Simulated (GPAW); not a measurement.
**Cost against accuracy in the optics of NaI**

Settings are changed, step by step, from a base run on NaI.

Program: GPAW 26.7.0. Level of theory: DFT, PBE, plane-wave PAW (GPAW data sets), scalar-relativistic, RPA, optical limit. Results are calculated unless marked as measured.

## Step 1: The starting structure

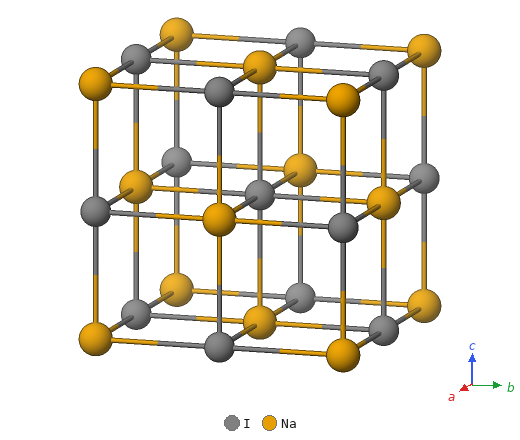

Start, viewed slightly off an axis; iodine grey, sodium orange. This picture shows the conventional cell, with its axes. Some periodic images of atoms are drawn too.

As a file:

```cif
data_structure
_symmetry_space_group_name_H-M 'P 1'
_symmetry_Int_Tables_number 1
_cell_length_a 4.5770
_cell_length_b 4.5770
_cell_length_c 4.5770
_cell_angle_alpha 60.000
_cell_angle_beta 60.000
_cell_angle_gamma 60.000
_cell_volume 67.80
loop_
_atom_site_label
_atom_site_type_symbol
_atom_site_fract_x
_atom_site_fract_y
_atom_site_fract_z
_atom_site_occupancy
I1 I 0.50000 0.50000 0.50000 1
Na2 Na 0.00000 0.00000 0.00000 1
```

## Step 2: Ground state

The self-consistent density comes first; it also tells whether there is a gap, which decides the occupations and the need for a Drude term.

This step: DFT, PBE, plane-wave PAW (GPAW data sets), scalar-relativistic, ground state (GPAW 26.7.0).

The input, gs.py:

```python
from ase import Atoms
from ase.dft.bandgap import bandgap
from gpaw import GPAW, PW, FermiDirac

atoms = Atoms(['I', 'Na'],
              cell=[[0.000000000000, 3.236400000000, 3.236400000000],
                    [3.236400000000, 0.000000000000, 3.236400000000],
                    [3.236400000000, 3.236400000000, 0.000000000000]],
              scaled_positions=[[0.500000000000, 0.500000000000, 0.500000000000],
                                [0.000000000000, 0.000000000000, 0.000000000000]],
              pbc=[True, True, True])
atoms.calc = GPAW(mode=PW(500), xc='PBE', kpts={'size': (6, 6, 6), 'gamma': True},
                  occupations=FermiDirac(0.05), maxiter=150, txt='gs.txt')
print('energy (eV)', atoms.get_potential_energy())
print('Fermi level (eV)', atoms.calc.get_fermi_level())
print('valence electrons', atoms.calc.get_number_of_electrons())
print('gap (eV)', bandgap(atoms.calc, output=None)[0])
print('direct gap (eV)', bandgap(atoms.calc, direct=True, output=None)[0])
atoms.calc.write('gs.gpw')
```

Command:

```sh
OMP_NUM_THREADS=1 python gs.py
```

Numbers of over 12 decimals in the logs are rounded to 6 here.

The program printed:

```text
__  _  _
 | _ |_)|_||  |
 |__||  | ||/\| - 26.7.0

Versions:
  Python: 3.12.14
  ASE:    3.29.0
  Numpy:  2.5.5
  Scipy:  1.18.1
  Libxc:  7.0.0

Input parameters:
  mode=PW(ecut=500.0),
  kpts=MonkhorstPack(size=(6, 6, 6), gamma=True),
  maxiter=150,
  occupations=Occupations(name='fermi-dirac', width=0.05, fixmagmom=False),
  xc=XC(name='PBE')

Diagonalizing LCAO Hamiltonian
Converting LCAO to pw mode

[...]
|          1 |       -21.739 |     2.000 |
|          2 |       -21.739 |     2.000 |
[...]
|          9 |        12.404 |     0.000 |
|         10 |        12.404 |     0.000 |

Gap: 3.658 eV
Transition (v -> c):
  (s=0, k=0, n=6, [0.00, 0.00, 0.00]) -> (s=0, k=0, n=7, [0.00, 0.00, 0.00])
No difference between direct/indirect transitions

--- standard output ---
energy (eV) -5.386203
Fermi level (eV) 2.344838
valence electrons 14.0
gap (eV) 3.658056
direct gap (eV) 3.658056
[key lines of the parts left out:]
Converged in 8 steps
Free energy:      -5.386203
dipole moment: (-6.042650, -6.042650, -6.042650)  # |e|*Ang
```

It took 4.8 s on 1 thread of Arm Neoverse V2, shared host; peak memory 0.14 GiB.

Numbers from this step:

```
energy                 : -5.386 eV
Fermi energy           : 2.345 eV
gap on the k-mesh      : 3.658 eV
direct gap on the mesh : 3.658 eV
electrons              : 14
```

There is a gap, 3.66 eV on this mesh (points off the mesh can give less), so no carriers' term is needed.

## Step 3: Bands for the response

The response needs many more empty bands than the density does.

This step: DFT, PBE, plane-wave PAW (GPAW data sets), scalar-relativistic, bands at fixed density (GPAW 26.7.0).

The input, nscf.py:

```python
from ase.dft.bandgap import bandgap
from gpaw import GPAW, FermiDirac

calc = GPAW('gs.gpw').fixed_density(kpts={'size': (9, 9, 9), 'gamma': True}, nbands=47, convergence={'bands': 41},
                                    occupations=FermiDirac(0.001), txt='nscf.txt')
print('gap (eV)', bandgap(calc, output=None)[0])
print('direct gap (eV)', bandgap(calc, direct=True, output=None)[0])
print('top band over the Fermi level (eV)', min(calc.get_eigenvalues(kpt=k)[40] for k in range(len(calc.get_ibz_k_points()))) - calc.get_fermi_level())
calc.write('full.gpw', mode='all')
```

Command:

```sh
OMP_NUM_THREADS=1 python nscf.py
```

The program printed:

```text
Diagonalizing LCAO Hamiltonian
Converting LCAO to pw mode
convergence criteria:
- Maximum integral of absolute [eigenst]ate change: 4e-08 eV^2 / valence electron
maximum number of iterations: 150

SCF iterations
|iter     |      energy | eigst |  dens |
|iter:   1||             | +3.82 |       |
|iter:   2||             | +2.42 |       |
|iter:   3||             | +1.41 |       |
[...]
|iter:  13||             | -6.86 |       |
|iter:  14||             | -7.37 |       |
|iter:  15||             | -7.83c|       |
SCF steps: 15
  __  _  _
 | _ |_)|_||  |
 |__||  | ||/\| - 26.7.0

Versions:
  Python: 3.12.14
  ASE:    3.29.0
  Numpy:  2.5.5
  Scipy:  1.18.1
  Libxc:  7.0.0

Input parameters:
  mode=PW(ecut=500.0),
  convergence={'bands': 41},
  gpts=array([24, 24, 24]),
  kpts=MonkhorstPack(size=(9, 9, 9), gamma=True),
  maxiter=150,
  nbands=47,
  occupations=Occupations(name='fermi-dirac', width=0.001, fixmagmom=False),
  parallel={},
  xc=XC(name='PBE')

--- standard output ---
gap (eV) 3.658056
direct gap (eV) 3.658056
top band over the Fermi level (eV) 31.205169
```

It took 56 s on 1 thread; peak memory 0.2 GiB.

## Step 4: Dielectric function, RPA

Local fields let the induced charge screen the field inside the cell, which as a rule lowers ε, most along directions where the density is uneven.

This step: DFT, PBE, plane-wave PAW (GPAW data sets), scalar-relativistic, RPA, optical limit (GPAW 26.7.0).

The input, df.py:

```python
from gpaw.response.df import DielectricFunction

df = DielectricFunction('full.gpw', frequencies={'type': 'nonlinear', 'domega0': 0.03, 'omega2': 8},
                        ecut=60,
                        eta=0.2,
                        nbands=41,
                        txt='df.txt')
for direction in ['x']:
    df.get_dielectric_function(xc='RPA', direction=direction, filename=f'df_{direction}.csv')
```

Command:

```sh
OMP_NUM_THREADS=1 python df.py
```

The program printed:

```text
Using integrator: PointIntegrator
NonLinearFrequencyDescriptor(from 0.000 to 58.501 eV, 485 points)
Nonperiodic BCs:  [False False False]
Using integrator: PointIntegrator
NonLinearFrequencyDescriptor(from 0.000 to 58.501 eV, 485 points)
Nonperiodic BCs:  [False False False]

Calculating chi0 body with:
    Ground state adapter containing:
    Number of spins: 1
    Number of kpoints: 729
    Number of irreducible kpoints: 35
    Number of completely occupied states: 7
    Number of partially occupied states: 7

    Linear response parametrization:
    q_c: [0.0, 0.0, 0.0]
[...]
Calculating chi0 optical extensions with:
    Ground state adapter containing:
    Number of spins: 1
    Number of kpoints: 729
    Number of irreducible kpoints: 35
    Number of completely occupied states: 7
    Number of partially occupied states: 7

    Linear response parametrization:
    Number of frequency points: 485
    Planewave cutoff: 60.0
    Number of bands: 41
    Number of planewaves: 65
    Broadening (eta): 0.2
Integrating chi0 head and wings.

Symmetries of q_c:
    Direct symmetries (Uq -> q): 48
    Indirect symmetries (TUq -> q): 0
In total 48 allowed symmetries.

35 groups of equivalent kpoints. 95.198903% reduction.

Integral kind: spectral function wings
```

It took 7.3 s on 1 thread; peak memory 0.3 GiB.

This step gave:

| Quantity | Value |
| --- | --- |
| electronic dielectric constant ε∞, mean over x, y and z (by symmetry where fewer were run) | 3.039 |
| main peak of Im epsilon, first axis | 5.863 eV |
| centre of weight of the strongest loss peak in the window | 14.01 eV |

Values under the direct gap are tails of Lorentzian lines. The Im ε, E ∥ x by photon energy; read off at these points:

| photon energy (eV) | Im ε, E ∥ x |
| --- | --- |
| 0.0 | 0 |
| 1.0 | 0.0179 |
| 2.0 | 0.0435 |
| 3.0 | 0.104 |
| 4.0 | 0.590 |
| 5.0 | 1.66 |
| 5.9 | 4.61 |
| 6.0 | 4.51 |
| 7.0 | 3.06 |
| 8.0 | 3.08 |
| 8.3 | 3.36 |
| 9.0 | 2.72 |
| 10.0 | 1.83 |
| 11.0 | 1.25 |
| 12.0 | 0.800 |
| 13.0 | 0.727 |
| 14.0 | 0.663 |
| 15.0 | 0.578 |
| 16.0 | 0.569 |
| 17.0 | 0.464 |
| 18.0 | 0.393 |
| 19.0 | 0.329 |
| 20.0 | 0.282 |
| 21.0 | 0.310 |

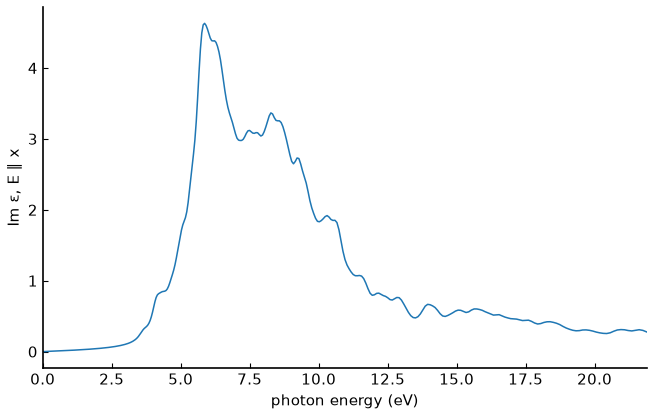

Im ε, E ∥ x against photon energy.

The Im ε, E ∥ x has its highest peak at 5.87 eV. 

## Step 5: ALDA kernel

The adiabatic LDA kernel adds short-range exchange and correlation to the response; in crystals it binds no excitons.

This step: DFT, PBE, plane-wave PAW (GPAW data sets), scalar-relativistic, linear-response TDDFT with the ALDA kernel, optical limit (GPAW 26.7.0).

df.py, as its differences from that of step 4:

```diff
@@ -8,2 +8,2 @@
 for direction in ['x']:
-    df.get_dielectric_function(xc='RPA', direction=direction, filename=f'df_{direction}.csv')
+    df.get_dielectric_function(xc='ALDA', direction=direction, filename=f'df_{direction}.csv')
```

Command:

```sh
OMP_NUM_THREADS=1 python df.py
```

The program printed:

```text
Using integrator: PointIntegrator
NonLinearFrequencyDescriptor(from 0.000 to 58.501 eV, 485 points)
Nonperiodic BCs:  [False False False]
Using integrator: PointIntegrator
NonLinearFrequencyDescriptor(from 0.000 to 58.501 eV, 485 points)
Nonperiodic BCs:  [False False False]

Calculating chi0 body with:
    Ground state adapter containing:
    Number of spins: 1
    Number of kpoints: 729
    Number of irreducible kpoints: 35
    Number of completely occupied states: 7
    Number of partially occupied states: 7

    Linear response parametrization:
    q_c: [0.0, 0.0, 0.0]
[...]
Calculating chi0 optical extensions with:
    Ground state adapter containing:
    Number of spins: 1
    Number of kpoints: 729
    Number of irreducible kpoints: 35
    Number of completely occupied states: 7
    Number of partially occupied states: 7

    Linear response parametrization:
    Number of frequency points: 485
    Planewave cutoff: 60.0
    Number of bands: 41
    Number of planewaves: 65
    Broadening (eta): 0.2
Integrating chi0 head and wings.

Symmetries of q_c:
    Direct symmetries (Uq -> q): 48
    Indirect symmetries (TUq -> q): 0
In total 48 allowed symmetries.

35 groups of equivalent kpoints. 95.198903% reduction.

Integral kind: spectral function wings
```

Run time: 9 s. Hardware: 1 thread; peak memory 0.76 GiB.

Read-outs, printed or worked out from the files:

```
electronic dielectric constant ε∞, mean over x, y and z (by symmetry where fewer were run) : 3.298
main peak of Im epsilon, first axis                                                        : 5.776 eV
centre of weight of the strongest loss peak in the window                                  : 14.24 eV
```

The runs together. Im ε against photon energy; read off at these points:

| photon energy (eV) | base run | ALDA kernel |
| --- | --- | --- |
| 0.0 | 0 | 0 |
| 1.0 | 0.0179 | 0.0217 |
| 2.0 | 0.0435 | 0.0533 |
| 3.0 | 0.104 | 0.129 |
| 4.0 | 0.590 | 0.756 |
| 5.0 | 1.66 | 2.31 |
| 5.8 | 4.57 | 5.92 |
| 5.9 | 4.61 | 5.65 |
| 6.0 | 4.51 | 5.32 |
| 7.0 | 3.06 | 3.31 |
| 8.0 | 3.08 | 3.49 |
| 8.3 | 3.36 | 3.71 |
| 9.0 | 2.72 | 2.82 |
| 10.0 | 1.83 | 1.89 |
| 11.0 | 1.25 | 1.12 |
| 12.0 | 0.800 | 0.774 |
| 13.0 | 0.727 | 0.686 |
| 14.0 | 0.663 | 0.669 |
| 15.0 | 0.578 | 0.602 |
| 16.0 | 0.569 | 0.507 |
| 17.0 | 0.464 | 0.403 |
| 18.0 | 0.393 | 0.345 |
| 19.0 | 0.329 | 0.271 |
| 20.0 | 0.282 | 0.238 |
| 21.0 | 0.310 | 0.267 |

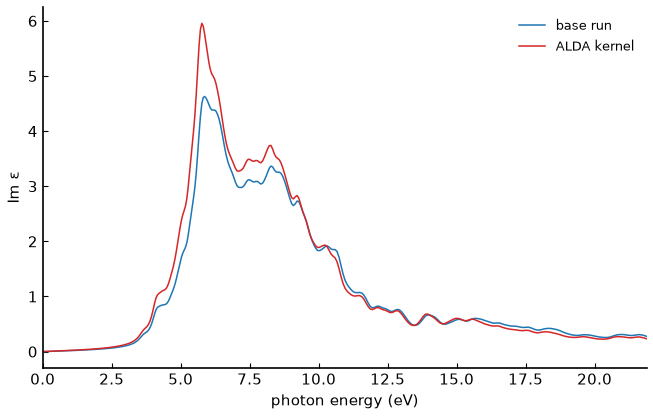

Im ε, plotted against photon energy.

ε∞ goes from 3.04 to 3.30, the main peak goes from 5.86 to 5.78 eV and the centre of weight of the strongest loss peak goes from 14.0 to 14.2 eV, at about the same cost with the bands' step included (this step alone took 9 s, against 7.3 s).

## Step 6: Summary of results

```yaml
electronic_dielectric_constant_eps_infinity_mean_over_x_y_and_z_by_symmetry_where_fewer_were_run_rpa: 3.04
main_peak_of_im_epsilon_first_axis: 5.86 eV
centre_of_weight_of_the_strongest_loss_peak_in_the_window_first_axis: 14.0 eV
```

What this shows: ε∞ moves in “ALDA kernel” (+9 %). On the mesh the gap is 3.66 eV and the least direct gap 3.66 eV. In the base spectrum excitons and phonon-assisted transitions are missing; PBE gaps are as a rule too small, which pulls the onset down and ε∞ up. Spin-orbit coupling is left out although heavy atoms are present. The sum runs over mesh points, so small or evenly spaced maxima can still be ripples of the mesh.

[Machine, clock and banner lines and Python warnings are left out of the logs.]

[Logs are printed without paths, hosts, clocks, repeated set-up lines and the standing remarks that a program may print on its own settings, such as how far it seeks lower states.]

[Hosts, paths, dates, database ids (printed as entryN), source tags and the programs' standing remarks are cut or masked in the printed files.]
